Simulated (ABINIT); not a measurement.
A series of runs on BP (F-43m).

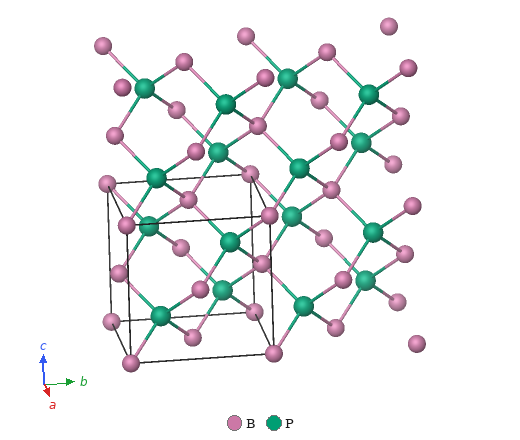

The structure (boron pink, phosphorus teal). Bonds to atoms that aren't drawn are left out. 1×2×2 conventional cells are drawn. Some periodic images of atoms are drawn too.

It takes space group F-43m (No. 216, cubic). Conventional cell: a = 4.538 Å, b = 4.538 Å, c = 4.538 Å, α = 90.00°, β = 90.00°, γ = 90.00°. Nearest to B lie 4 P at 1.97 Å. P has 4 B at 1.97 Å nearest. Farther neighbours are not listed.

```xyz
2
Lattice="0.0000 2.2690 2.2690 2.2690 0.0000 2.2690 2.2690 2.2690 0.0000" Properties=species:S:1:pos:R:3 pbc="T T T"
B     0.0000    0.0000    0.0000
P     1.1345    1.1345    1.1345
```

The cell and positions come from the Crystallography Open Database and are kept as given unless a step says otherwise.

One G0W0 run on PBE (6×6×6 mesh, 132 bands, screening to 244.9 eV, Godby-Needs plasmon pole) corrected all points of the mesh. The rows give the highest filled level at some of them and its correction, each set counted from its own valence top. Program: ABINIT 10.8.3.

| k point | PBE level (eV) | correction (eV) |
| --- | --- | --- |
| (-0.333, 0.500, 0.167) | -5.173 | -0.175 |
| (-0.333, 0.333, 0.167) | -3.972 | -0.145 |
| (0.333, 0.333, 0.000) | -3.489 | -0.148 |
| (0.333, 0.167, 0.000) | -2.525 | -0.107 |
| (0.500, 0.000, 0.000) | -1.757 | -0.093 |
| (0.333, 0.000, 0.000) | -1.468 | -0.070 |
| (0.167, 0.000, 0.000) | -0.6641 | -0.018 |

Q: Fit the values against the PBE level by a straight line and predict the withheld point, (-0.333, 0.333, 0.000) (PBE level = -3.054). How good is the prediction?

Least squares: the means are x = -2.721 and y = -0.108 eV; Σ(x − x̄)(y − ȳ) = 0.488 and Σ(x − x̄)² = 14.94, so the slope is 0.03267.

correction: -0.019 +0.0327 x eV, with an r.m.s. residual of 0.013 eV. It predicts -0.119 eV; the run gave -0.136 eV, a miss of −0.017 eV, 11 % of the range of the series. The form holds roughly.

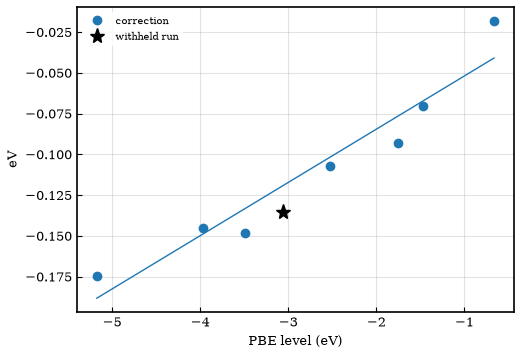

The fit and the withheld run.

A rigid shift has slope zero. Here the highest filled band is stretched by 3.3 %, and over these points the correction spans 0.16 eV.

Limits: not at the basis limit.

Wall times in the study that this comes from, which may hold more runs than are used here (ABINIT, PBE, BP, 2 atoms, cutoff 34 Ha), all on 4 MPI ranks of Arm Neoverse V1, shared host:

| run | k-mesh | bands | screening cutoff | frequencies | wall time |
| --- | --- | --- | --- | --- | --- |
| SCF | 8×8×8 | – | – | – | 4.1 s |
| states at fixed density | 6×6×6 | 140 | – | – | 15 s |
| screening | 6×6×6 | 132 | 9 Ha | plasmon pole | 58 s |
| G0W0 self-energy | 6×6×6 | 132 | 9 Ha | plasmon pole | 9.4 min |

Each time is that of one step. Some steps read the files of earlier runs, which need not all be listed here.

[Paths, hosts, dates, memory and timing lines, banners, echoed tables and standing remarks are left out of the program output.]

[Logs are printed without paths, hosts, clocks, repeated set-up lines and the standing remarks that a program may print on its own settings, such as how far it seeks lower states.]

[Runs of the session that timed out or met a known fault of the program may be left out.]

[Hosts, paths, dates, database ids (printed as entryN), source tags and the programs' standing remarks are cut or masked in the printed files.]

[G0W0 gaps are taken among the corrected bands and points alone; a level outside them can change the order at an edge.]

[Where the unnamed code stands beside ABINIT at settings called matched, ABINIT's density can come from a denser mesh and the files from another edition; pairs whose starting gaps differed by over 0.03 eV were left out, so agreement reads better than it is.]
